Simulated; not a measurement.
System: rocksalt NaF, space group Fm-3m, 2 atoms in the primitive cell, in a cell relaxed beforehand; cubic a = 4.504 Å. Here equal engineering shears of ±0.5 % are applied in xy, yz and zx, and the atoms are carried along without relaxing. Method: LDA, built-in PAW set, no spin polarisation, no spin-orbit coupling, 10×10×10 k mesh, 420 eV cutoff, fixed occupations.

Unstrained, the conduction levels that are followed lie 6.46 eV (Γ) and 10.94 eV (L) above the valence top at Γ.

Question: How will the band edges respond?

Answer: For each 1 % of strain: 0 meV at Γ, 0 meV at L [1−1−1]/[1−11]/[11−1] and −2 meV at L [111]. For the L levels, with εxy half the engineering shear γ, E[111] − E[others] = (8/3) Ξu εxy = (4/3) Ξu γ. The splitting is −2 meV for γ = 1 %, so Ξu = −0.2 eV. The threefold valence top splits at 44 meV for each 1 % of strain; at positive shear the single level lies below the pair.

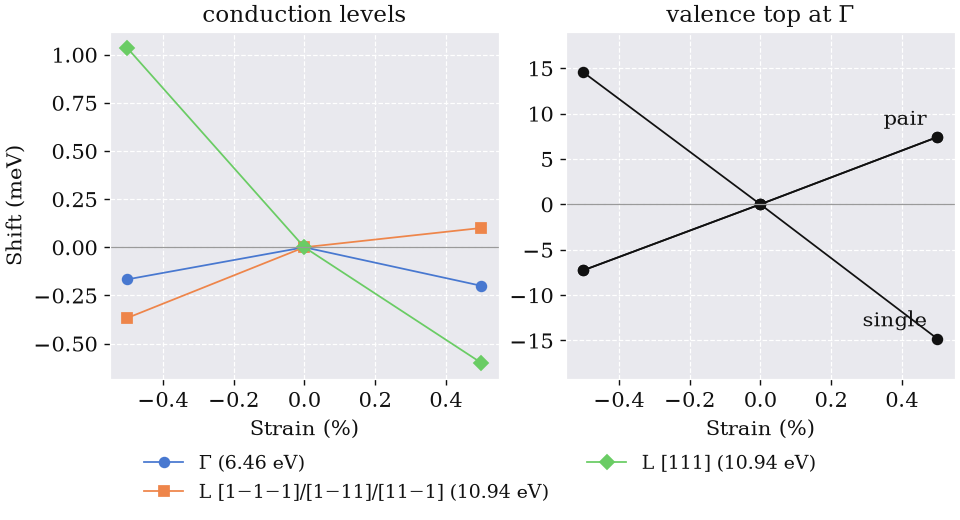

Shifts of the lowest conduction level at the points named, against the centre of the valence top at Γ (unstrained energies in the legend), and the splitting of that top about its centre. Directions are on the cubic axes.

The PAW data sets were made with another functional. LDA, GGA and most meta-GGA functionals understate gaps. Spin-orbit coupling, left out here, splits this threefold top even without strain.

Time and hardware: 3 timed runs behind this (inputs of 2 atoms) needed 1 to 2.2 s of wall time each, on one thread of Arm Neoverse V2. Launch command: `dft run input.yaml --threads 1 --pin off --max-ram 3072MiB --backend cpu --events-out ev --progress --plain --runs-dir out`. The hosts were shared, and the program was a development build.
